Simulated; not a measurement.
# C4H9F2In: a spread of methods and bases

Aim: run C4H9F2In under a spread of inputs, and see what each costs and gives.

Program: an electronic-structure code, Gaussian basis. Level of theory: the settings change from run to run. These are calculated values, not measurements.

1 further run of the same task is left out (it didn't finish). Runs told in other sessions of the task aren't counted.

### 1 The geometry

An earlier PBE0-D4 in a triple-zeta def2 set relaxation fixed the geometry. In takes a core potential in def2 sets; no spin-orbit term is included.

SMILES `CC(C)[CH2][In]([F])[F]`, 16 atoms, charge 0, spin multiplicity 1.

Atoms are counted from 1 here; the program's logs count them from 0.

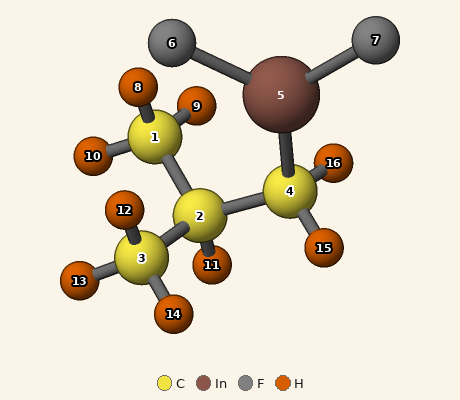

The geometry (carbon yellow, indium brown, fluorine grey, hydrogen orange); atoms are numbered from 1 in the order of the file.

### 2 wB97X/ANO-RCC-VTZP

Options: multiplicity 3, relativity set to scalar.

File in.yaml:

```yaml
crystal:
  periodic: [false, false, false]
  atoms:
    - {symbol: C, position_ang: [-1.557698, -0.119295, 0.448704]}
    - {symbol: C, position_ang: [-0.262669, -0.852843, 0.137297]}
    - {symbol: C, position_ang: [0.737080, -0.702039, 1.273046]}
    - {symbol: C, position_ang: [0.326509, -0.414034, -1.195296]}
    - {symbol: In, position_ang: [0.846976, 1.663234, -1.206044]}
    - {symbol: F, position_ang: [0.627482, 2.884292, 0.301770]}
    - {symbol: F, position_ang: [1.605515, 2.722599, -2.650699]}
    - {symbol: H, position_ang: [-1.368312, 0.948366, 0.615760]}
    - {symbol: H, position_ang: [-2.281172, -0.217268, -0.364890]}
    - {symbol: H, position_ang: [-2.021803, -0.507915, 1.357900]}
    - {symbol: H, position_ang: [-0.496637, -1.922088, 0.033333]}
    - {symbol: H, position_ang: [0.962263, 0.355958, 1.455136]}
    - {symbol: H, position_ang: [0.337909, -1.108921, 2.204800]}
    - {symbol: H, position_ang: [1.674431, -1.220745, 1.055697]}
    - {symbol: H, position_ang: [1.242542, -0.956019, -1.442856]}
    - {symbol: H, position_ang: [-0.372408, -0.553282, -2.023657]}
basis:
  gaussian: {orbitals: ANO-RCC-VTZP}
magnetization: {spin_polarized: true, initial_magnetization: 2}
hamiltonian: {xc: {name: wB97X}, pseudopotentials: {relativity: scalar}}
```

Started as:

```bash
$ dft run in.yaml --threads 4 --pin off --events-out ev --progress --plain --max-ram 11315MiB
```

The log of the run:

```text
Functional definition: wB97X
  name "wB97X"
  cite "Chai & Head-Gordon, J. Chem. Phys. 128, 084106 (2008) doi:10.1063/1.2834918"
  cite "Becke, J. Chem. Phys. 107, 8554 (1997) doi:10.1063/1.475007"
  parameter omega = 0.3/bohr
  parameter cx = 0.157706
  parameter cx1 = 0.726479
  parameter cx2 = 1.04760
  parameter cx3 = -5.70635
  parameter cx4 = 13.2794
  parameter css1 = -4.33879
  parameter css2 = 18.2308
  parameter css3 = -31.7430
  parameter css4 = 17.2901
  parameter cos1 = 2.37031
  parameter cos2 = -11.3995
  parameter cos3 = 6.58405
  parameter cos4 = -3.78132
  # The coefficients of nought are those of the uniform gas.
  exchange = spin_sum(e_x_unif_sr(omega)*poly(b97_u_x, 1 - cx, cx1, cx2, cx3, cx4)) + cx*exact_x_sr(omega)
      + exact_x_lr(omega)
  correlation = spin_sum(e_c_pw_same_spin*poly(b97_u_same, 1, css1, css2, css3, css4))
      + integral(e_c_pw_opposite_spin*poly(b97_u_opposite, 1, cos1, cos2, cos3, cos4))
2510 factors; their error is unknown
617 factors; integrals over basis functions are off by at most 5.8e-6 eV
mean field evaluation 1: about -169759.0366 eV, gradient 4.9e1 eV
mean field evaluation 2: about -169756.3754 eV, gradient 6.4e1 eV
mean field evaluation 4: about -169768.0457 eV, gradient 2.1e0 eV
mean field evaluation 8: about -169768.1049 eV, gradient 2.0e-1 eV
mean field evaluation 16: about -169768.1563 eV, gradient 5.5e-3 eV
mean field evaluation 32: about -169767.9315 eV, gradient 1.7e0 eV
mean field -169768.15627790 eV, -6238.8646702235 hartree, gradient 4.2e-5 eV, S^2 2.009196; 2 other end points of the search recorded, 0 dependent functions left out
reference -169768.15623205 eV, -6238.8646685386 hartree; 51, 49 occupied and 323, 325 virtual orbitals, 2510 factors
Total energy: -169768.15623205 eV, -6238.8646685386 hartree
Relativity: scalar
```

Run time: 6.6 min. Hardware: 4 threads of Arm Neoverse V1, shared host; peak memory 3.4 GiB.

⟨S²⟩ 2.009.

### 3 PBE0-DH/def2-SVPD

Changes to in.yaml since step 2:

```diff
@@ -20,4 +20,3 @@
 basis:
-  gaussian: {orbitals: ANO-RCC-VTZP}
-magnetization: {spin_polarized: true, initial_magnetization: 2}
-hamiltonian: {xc: {name: wB97X}, pseudopotentials: {relativity: scalar}}
+  gaussian: {orbitals: def2-SVPD}
+hamiltonian: {xc: {name: PBE0-DH}}
```

Launched as before.

The log of the run (excerpt; [...] marks lines left out):

```text
Functional definition: PBE0-DH
  name "PBE0-DH"
  cite "Brémond & Adamo, J. Chem. Phys. 135, 024106 (2011) doi:10.1063/1.3604569"
  cite "Perdew, Burke & Ernzerhof, Phys. Rev. Lett. 77, 3865 (1996) doi:10.1103/PhysRevLett.77.3865"
[...]
2387 factors; integrals over basis functions are off by at most 1.0e-3 eV
[...]
mean field -14879.30663636 eV, -546.8044333301 hartree, gradient 4.3e-6 eV, S^2 0.000000; 0 other end points of the search recorded, 0 dependent functions left out
10 core orbitals not correlated: weight in the atoms' cores, before any rotation towards them, 1.000 or more for the frozen orbitals, at most 0.000 for the correlated occupied ones
reference -14879.30666775 eV, -546.8044344834 hartree; 26, 26 occupied and 194, 194 virtual orbitals, 2387 factors
second order -37.26489196 eV of doubles, -0.00000000 eV of singles
Total energy: -14883.96477924 eV, -546.9756169234 hartree
```

It took 11 s on 4 threads of Arm Neoverse V1, shared host; peak memory 0.96 GiB.

### 4 r2SCAN0/x2c-TZVPPall

Options: charge +1, multiplicity 2, restricted open-shell orbitals.

Changes to in.yaml since step 3:

```diff
@@ -20,3 +20,6 @@
 basis:
-  gaussian: {orbitals: def2-SVPD}
-hamiltonian: {xc: {name: PBE0-DH}}
+  gaussian: {orbitals: x2c-TZVPPall}
+total_charge: 1
+magnetization: {spin_polarized: false, initial_magnetization: 1}
+hamiltonian: {xc: {name: r2SCAN0}}
+output: {forces: true}
```

Same command.

The log of the run (excerpt; [...] marks lines left out):

```text
Functional definition: r2SCAN0
  name "r2SCAN0"
  cite "Bursch, Neugebauer, Ehlert & Grimme, J. Chem. Phys. 156, 134105 (2022) doi:10.1063/5.0086040"
  cite "Furness, Kaplan, Ning, Perdew & Sun, J. Phys. Chem. Lett. 11, 8208 (2020) doi:10.1021/acs.jpclett.0c02405"
  cite "Furness, Kaplan, Ning, Perdew & Sun, J. Phys. Chem. Lett. 11, 9248 (2020) doi:10.1021/acs.jpclett.0c03077"
  parent r2scan
[...]
2245 factors; their error is unknown
[...]
mean field -169756.19582062 eV, -6238.4251315255 hartree, gradient 6.6e-5 eV, S^2 0.750000; 4 other end points of the search recorded, 0 dependent functions left out
[...]
reference -169756.19583469 eV, -6238.4251320428 hartree; 50, 49 occupied and 322, 323 virtual orbitals, 2245 factors
Total energy: -169756.19583469 eV, -6238.4251320428 hartree
Relativity: scalar
[...]
Atom 6 at     1.605515     2.722599    -2.650699 Å, force    -0.471548    -0.987586     0.665569 eV/Å
Atom 7 at    -1.368312     0.948366     0.615760 Å, force     0.049104    -0.199996     0.064087 eV/Å
Atom 8 at    -2.281172    -0.217268    -0.364890 Å, force     0.076609     0.038545     0.183807 eV/Å
Atom 9 at    -2.021803    -0.507915     1.357900 Å, force     0.142676     0.099694    -0.209659 eV/Å
Atom 10 at    -0.496637    -1.922088     0.033333 Å, force     0.057360    -0.505567    -0.524760 eV/Å
Atom 11 at     0.962263     0.355958     1.455136 Å, force    -0.156471    -0.141011    -0.014721 eV/Å
Atom 12 at     0.337909    -1.108921     2.204800 Å, force     0.072945     0.117795    -0.232866 eV/Å
Atom 13 at     1.674431    -1.220745     1.055697 Å, force    -0.146963     0.095368     0.101819 eV/Å
Atom 14 at     1.242542    -0.956019    -1.442856 Å, force     0.426527     0.632473     0.021306 eV/Å
Atom 15 at    -0.372408    -0.553282    -2.023657 Å, force    -0.038082     0.750164    -0.148017 eV/Å
Dipole moment:    -0.478403    -1.692689     0.166661 e Å
```

Wall time 84 s (4 threads of Arm Neoverse V1, shared host); peak memory 2.6 GiB.

Largest force 4.090 eV/Å.

### 5 r2SCAN/def2-TZVPP

This run has multiplicity 3, restricted open-shell orbitals, D4 dispersion, high accuracy.

Changes to in.yaml since step 4:

```diff
@@ -20,6 +20,5 @@
 basis:
-  gaussian: {orbitals: x2c-TZVPPall}
-total_charge: 1
-magnetization: {spin_polarized: false, initial_magnetization: 1}
-hamiltonian: {xc: {name: r2SCAN0}}
-output: {forces: true}
+  gaussian: {orbitals: def2-TZVPP}
+magnetization: {spin_polarized: false, initial_magnetization: 2}
+hamiltonian: {xc: {name: r2SCAN}, dispersion: d4}
+accuracy: high
```

Same command.

The log of the run (excerpt; [...] marks lines left out):

```text
Functional definition: r2SCAN
  name "r2SCAN"
  cite "Furness, Kaplan, Ning, Perdew & Sun, J. Phys. Chem. Lett. 11, 8208 (2020) doi:10.1021/acs.jpclett.0c02405"
  cite "Furness, Kaplan, Ning, Perdew & Sun, J. Phys. Chem. Lett. 11, 9248 (2020) doi:10.1021/acs.jpclett.0c03077"
  parent r2scan
[...]
6657 factors; integrals over basis functions are off by at most 5.4e-8 eV
[...]
mean field -14901.09833099 eV, -547.6052633368 hartree, gradient 4.8e-8 eV, S^2 2.000000; 8 other end points of the search recorded, 0 dependent functions left out
reference -14901.09833887 eV, -547.6052636262 hartree; 37, 35 occupied and 325, 327 virtual orbitals, 6657 factors
Total energy: -14901.19369415 eV, -547.6087678680 hartree
```

Run time: 3 min. Hardware: 4 threads of Arm Neoverse V1, shared host; peak memory 5.2 GiB.

### 6 RPBE/ANO-RCC-VTZP

Set apart from the defaults: atoms shaken by 0.15 Å, the search for lower states set to full.

File in.yaml:

```yaml
crystal:
  periodic: [false, false, false]
  atoms:
    - {symbol: C, position_ang: [-1.726597, -0.234835, 0.492514]}
    - {symbol: C, position_ang: [-0.165523, -1.235653, 0.213523]}
    - {symbol: C, position_ang: [0.836763, -0.846114, 1.135445]}
    - {symbol: C, position_ang: [0.385321, -0.608654, -1.062858]}
    - {symbol: In, position_ang: [1.039336, 1.816843, -0.952059]}
    - {symbol: F, position_ang: [0.821699, 2.710742, 0.244725]}
    - {symbol: F, position_ang: [1.958781, 2.721982, -2.935999]}
    - {symbol: H, position_ang: [-1.521684, 0.779551, 0.512812]}
    - {symbol: H, position_ang: [-2.266820, -0.207817, -0.569066]}
    - {symbol: H, position_ang: [-2.059369, -0.557669, 1.381736]}
    - {symbol: H, position_ang: [-0.591519, -1.932454, -0.048703]}
    - {symbol: H, position_ang: [0.778205, 0.359683, 1.510767]}
    - {symbol: H, position_ang: [0.559830, -1.042996, 2.231188]}
    - {symbol: H, position_ang: [1.737701, -1.365960, 0.992109]}
    - {symbol: H, position_ang: [1.247540, -0.960431, -1.245597]}
    - {symbol: H, position_ang: [-0.532654, -0.709939, -1.989367]}
basis:
  gaussian: {orbitals: ANO-RCC-VTZP}
hamiltonian: {xc: {name: RPBE}}
scf: {lower_state_search: full}
```

Launched as before.

The log of the run (excerpt; [...] marks lines left out):

```text
Functional definition: RPBE
  name "RPBE"
  cite "Hammer, Hansen & Nørskov, Phys. Rev. B 59, 7413 (1999) doi:10.1103/PhysRevB.59.7413"
  cite "Perdew, Burke & Ernzerhof, Phys. Rev. Lett. 77, 3865 (1996) doi:10.1103/PhysRevLett.77.3865"
[...]
2423 factors; their error is unknown
[...]
mean field -169755.89463558 eV, -6238.4140631796 hartree, gradient 6.4e-5 eV, S^2 0.000000; 2 other end points of the search recorded, 0 dependent functions left out
reference -169755.89473702 eV, -6238.4140669075 hartree; 50, 50 occupied and 324, 324 virtual orbitals, 2423 factors
Total energy: -169755.89473702 eV, -6238.4140669075 hartree
Relativity: scalar
```

It took 31 s on 4 threads of Arm Neoverse V1, shared host; peak memory 1.5 GiB.

### 7 SPW92/def2-TZVPP

Options: charge +1, multiplicity 2.

File in.yaml:

```yaml
crystal:
  periodic: [false, false, false]
  atoms:
    - {symbol: C, position_ang: [-1.557698, -0.119295, 0.448704]}
    - {symbol: C, position_ang: [-0.262669, -0.852843, 0.137297]}
    - {symbol: C, position_ang: [0.737080, -0.702039, 1.273046]}
    - {symbol: C, position_ang: [0.326509, -0.414034, -1.195296]}
    - {symbol: In, position_ang: [0.846976, 1.663234, -1.206044]}
    - {symbol: F, position_ang: [0.627482, 2.884292, 0.301770]}
    - {symbol: F, position_ang: [1.605515, 2.722599, -2.650699]}
    - {symbol: H, position_ang: [-1.368312, 0.948366, 0.615760]}
    - {symbol: H, position_ang: [-2.281172, -0.217268, -0.364890]}
    - {symbol: H, position_ang: [-2.021803, -0.507915, 1.357900]}
    - {symbol: H, position_ang: [-0.496637, -1.922088, 0.033333]}
    - {symbol: H, position_ang: [0.962263, 0.355958, 1.455136]}
    - {symbol: H, position_ang: [0.337909, -1.108921, 2.204800]}
    - {symbol: H, position_ang: [1.674431, -1.220745, 1.055697]}
    - {symbol: H, position_ang: [1.242542, -0.956019, -1.442856]}
    - {symbol: H, position_ang: [-0.372408, -0.553282, -2.023657]}
basis:
  gaussian: {orbitals: def2-TZVPP}
total_charge: 1
magnetization: {spin_polarized: true, initial_magnetization: 1}
hamiltonian: {xc: {name: SPW92}}
output: {forces: true}
```

Launched as before.

The log of the run (excerpt; [...] marks lines left out):

```text
Functional definition: SPW92
  name "SPW92"
  cite "Dirac, Proc. Camb. Phil. Soc. 26, 376 (1930) doi:10.1017/S0305004100016108"
  cite "Slater, Phys. Rev. 81, 385 (1951) doi:10.1103/PhysRev.81.385"
  cite "Perdew & Wang, Phys. Rev. B 45, 13244 (1992) doi:10.1103/PhysRevB.45.13244"
[...]
1951 factors; their error is unknown
[...]
mean field -14814.59865772 eV, -544.4264589754 hartree, gradient 1.2e-5 eV, S^2 0.751339; 6 other end points of the search recorded, 0 dependent functions left out
[...]
reference -14814.59871476 eV, -544.4264610718 hartree; 36, 35 occupied and 326, 327 virtual orbitals, 1951 factors
Total energy: -14814.59871476 eV, -544.4264610718 hartree
Atom 0 at    -1.557698    -0.119295     0.448704 Å, force    -0.061571    -0.981330    -0.248411 eV/Å
Atom 1 at    -0.262669    -0.852843     0.137297 Å, force     1.032778     3.777143    -0.173195 eV/Å
[...]
Atom 6 at     1.605515     2.722599    -2.650699 Å, force    -0.314861    -0.647657     0.453872 eV/Å
Atom 7 at    -1.368312     0.948366     0.615760 Å, force     0.225511     0.366470     0.087047 eV/Å
Atom 8 at    -2.281172    -0.217268    -0.364890 Å, force    -0.269067     0.061266    -0.178188 eV/Å
Atom 9 at    -2.021803    -0.507915     1.357900 Å, force    -0.097175    -0.064396     0.221961 eV/Å
Atom 10 at    -0.496637    -1.922088     0.033333 Å, force    -0.158242    -0.991963    -0.266311 eV/Å
Atom 11 at     0.962263     0.355958     1.455136 Å, force    -0.047593     0.445112    -0.012883 eV/Å
Atom 12 at     0.337909    -1.108921     2.204800 Å, force    -0.094539    -0.063672     0.224933 eV/Å
Atom 13 at     1.674431    -1.220745     1.055697 Å, force     0.315513    -0.085495     0.029520 eV/Å
Atom 14 at     1.242542    -0.956019    -1.442856 Å, force     0.663691     0.205615    -0.061497 eV/Å
Atom 15 at    -0.372408    -0.553282    -2.023657 Å, force    -0.327653     0.454165    -0.419799 eV/Å
Dipole moment:    -0.480464    -1.531348     0.284187 e Å
```

It took 15 s on 4 threads of Arm Neoverse V1, shared host; peak memory 0.97 GiB.

Largest force 3.920 eV/Å, ⟨S²⟩ 0.751.

### 8 PBEsol/def2-TZVPP

Options: coordinates scaled by 1.05, D4 dispersion, high accuracy.

File in.yaml:

```yaml
crystal:
  periodic: [false, false, false]
  atoms:
    - {symbol: C, position_ang: [-1.635583, -0.125260, 0.471139]}
    - {symbol: C, position_ang: [-0.275802, -0.895485, 0.144162]}
    - {symbol: C, position_ang: [0.773934, -0.737141, 1.336698]}
    - {symbol: C, position_ang: [0.342835, -0.434736, -1.255060]}
    - {symbol: In, position_ang: [0.889325, 1.746396, -1.266346]}
    - {symbol: F, position_ang: [0.658856, 3.028506, 0.316859]}
    - {symbol: F, position_ang: [1.685791, 2.858729, -2.783234]}
    - {symbol: H, position_ang: [-1.436728, 0.995785, 0.646548]}
    - {symbol: H, position_ang: [-2.395230, -0.228131, -0.383135]}
    - {symbol: H, position_ang: [-2.122893, -0.533311, 1.425795]}
    - {symbol: H, position_ang: [-0.521469, -2.018192, 0.034999]}
    - {symbol: H, position_ang: [1.010377, 0.373755, 1.527893]}
    - {symbol: H, position_ang: [0.354805, -1.164367, 2.315040]}
    - {symbol: H, position_ang: [1.758152, -1.281782, 1.108482]}
    - {symbol: H, position_ang: [1.304669, -1.003820, -1.514999]}
    - {symbol: H, position_ang: [-0.391028, -0.580946, -2.124840]}
basis:
  gaussian: {orbitals: def2-TZVPP}
hamiltonian: {xc: {name: PBEsol}, dispersion: d4}
accuracy: high
```

The command is unchanged.

The log of the run:

```text
Functional definition: PBEsol
  name "PBEsol"
  cite "Perdew et al., Phys. Rev. Lett. 100, 136406 (2008) doi:10.1103/PhysRevLett.100.136406"
  cite "Perdew, Burke & Ernzerhof, Phys. Rev. Lett. 77, 3865 (1996) doi:10.1103/PhysRevLett.77.3865"
  parent pbesol
  exchange = pbesol_x
  correlation = pbesol_c
6689 factors; integrals over basis functions are off by at most 3.0e-8 eV
mean field evaluation 1: about -14832.1849 eV, gradient 1.0e2 eV
mean field evaluation 2: about -14704.1422 eV, gradient 2.4e2 eV
mean field evaluation 4: about -14854.8054 eV, gradient 2.3e1 eV
mean field evaluation 8: about -14855.9097 eV, gradient 8.8e-1 eV
mean field evaluation 16: about -14855.9105 eV, gradient 1.1e-3 eV
mean field -14855.91054179 eV, -545.9446427130 hartree, gradient 1.1e-8 eV, S^2 0.000000; 0 other end points of the search recorded, 0 dependent functions left out
reference -14855.91054874 eV, -545.9446429685 hartree; 36, 36 occupied and 326, 326 virtual orbitals, 6689 factors
Total energy: -14856.03808107 eV, -545.9493296949 hartree
```

It took 42 s on 4 threads of Arm Neoverse V1, shared host; peak memory 4.3 GiB.

### 9 wB97X-V/def2-TZVPD

Options: multiplicity 3, density fitting with def2-universal-jkfit, high accuracy.

File in.yaml:

```yaml
crystal:
  periodic: [false, false, false]
  atoms:
    - {symbol: C, position_ang: [-1.557698, -0.119295, 0.448704]}
    - {symbol: C, position_ang: [-0.262669, -0.852843, 0.137297]}
    - {symbol: C, position_ang: [0.737080, -0.702039, 1.273046]}
    - {symbol: C, position_ang: [0.326509, -0.414034, -1.195296]}
    - {symbol: In, position_ang: [0.846976, 1.663234, -1.206044]}
    - {symbol: F, position_ang: [0.627482, 2.884292, 0.301770]}
    - {symbol: F, position_ang: [1.605515, 2.722599, -2.650699]}
    - {symbol: H, position_ang: [-1.368312, 0.948366, 0.615760]}
    - {symbol: H, position_ang: [-2.281172, -0.217268, -0.364890]}
    - {symbol: H, position_ang: [-2.021803, -0.507915, 1.357900]}
    - {symbol: H, position_ang: [-0.496637, -1.922088, 0.033333]}
    - {symbol: H, position_ang: [0.962263, 0.355958, 1.455136]}
    - {symbol: H, position_ang: [0.337909, -1.108921, 2.204800]}
    - {symbol: H, position_ang: [1.674431, -1.220745, 1.055697]}
    - {symbol: H, position_ang: [1.242542, -0.956019, -1.442856]}
    - {symbol: H, position_ang: [-0.372408, -0.553282, -2.023657]}
basis:
  gaussian: {orbitals: def2-TZVPD, fitting: {mean_field: def2-universal-jkfit}}
magnetization: {spin_polarized: true, initial_magnetization: 2}
hamiltonian: {xc: {name: wB97X-V}}
accuracy: high
output: {forces: true}
```

Launched as before.

The log of the run (excerpt; [...] marks lines left out):

```text
Functional definition: wB97X-V
  name "wB97X-V"
  cite "Mardirossian & Head-Gordon, Phys. Chem. Chem. Phys. 16, 9904 (2014) doi:10.1039/C3CP54374A"
  cite "Becke, J. Chem. Phys. 107, 8554 (1997) doi:10.1063/1.475007"
  cite "Vydrov & Van Voorhis, J. Chem. Phys. 133, 244103 (2010) doi:10.1063/1.3521275"
[...]
      + integral(e_c_pw_opposite_spin*poly(b97_u_opposite, cos0, cos1)) + vv10(b, c)
834 factors; integrals over basis functions are off by at most 1.6e0 eV
834 factors; integrals over basis functions are off by at most 1.6e-4 eV
[...]
mean field -14900.02837558 eV, -547.5659432008 hartree, gradient 9.5e-8 eV, S^2 2.007429; 2 other end points of the search recorded, 0 dependent functions left out
[...]
reference -14900.02837577 eV, -547.5659432074 hartree; 37, 35 occupied and 328, 330 virtual orbitals, 834 factors
Total energy: -14900.02837577 eV, -547.5659432074 hartree
[...]
Atom 6 at     1.605515     2.722599    -2.650699 Å, force     0.484546     0.304051    -1.258460 eV/Å
Atom 7 at    -1.368312     0.948366     0.615760 Å, force    -0.034604    -0.044028     0.017352 eV/Å
Atom 8 at    -2.281172    -0.217268    -0.364890 Å, force    -0.039553     0.009432    -0.034968 eV/Å
Atom 9 at    -2.021803    -0.507915     1.357900 Å, force     0.022232    -0.048640     0.030600 eV/Å
Atom 10 at    -0.496637    -1.922088     0.033333 Å, force     0.058387    -0.216027    -0.318883 eV/Å
Atom 11 at     0.962263     0.355958     1.455136 Å, force    -0.005022    -0.046208     0.020946 eV/Å
Atom 12 at     0.337909    -1.108921     2.204800 Å, force    -0.054493    -0.030996     0.004513 eV/Å
Atom 13 at     1.674431    -1.220745     1.055697 Å, force     0.050595    -0.012680    -0.004117 eV/Å
Atom 14 at     1.242542    -0.956019    -1.442856 Å, force     0.653061     0.569807    -0.005724 eV/Å
Atom 15 at    -0.372408    -0.553282    -2.023657 Å, force    -0.208078     0.772196    -0.317936 eV/Å
Dipole moment:    -0.508311    -1.583967     0.288621 e Å
```

Wall time 4.2 min (4 threads of Arm Neoverse V1, shared host); peak memory 2.8 GiB.

Largest force 6.568 eV/Å, dipole 8.11 D, ⟨S²⟩ 2.007.

### 10 The runs in one table

```tsv
level	charge	multiplicity	geometry	functions	energy (eV)	time
wB97X/ANO-RCC-VTZP	0	3	relaxed	374	-169768.156	6.6 min
PBE0-DH/def2-SVPD	0	1	relaxed	230	-14883.965	11 s
r2SCAN0/x2c-TZVPPall	1	2	relaxed	372	-169756.196	84 s
r2SCAN/def2-TZVPP	0	3	relaxed	362	-14901.194	3 min
RPBE/ANO-RCC-VTZP	0	1	shaken	374	-169755.895	31 s
SPW92/def2-TZVPP	1	2	relaxed	362	-14814.599	15 s
PBEsol/def2-TZVPP	0	1	scaled	362	-14856.038	42 s
wB97X-V/def2-TZVPD	0	3	relaxed	365	-14900.028	4.2 min
```

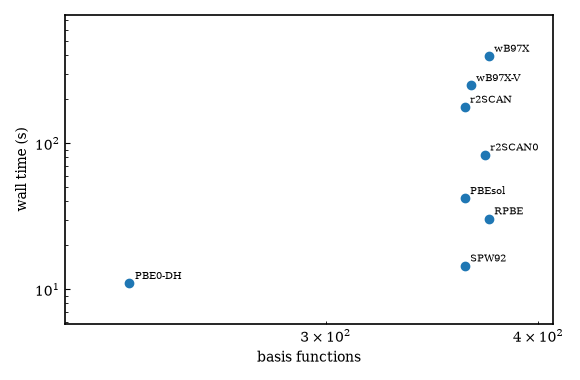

Wall time against the number of basis functions (shared host).

### 11 Summary of results

| quantity | value |
| --- | --- |
| runs | 8 |
| quickest | PBE0-DH/def2-SVPD, 11 s |
| slowest | wB97X/ANO-RCC-VTZP, 6.6 min |

**Reading.** The runs differ in state or geometry as well as level, so their energies can't be set against each other. wB97X/ANO-RCC-VTZP took 36 times as long as PBE0-DH/def2-SVPD. The jobs differ in tasks and options as well as level.
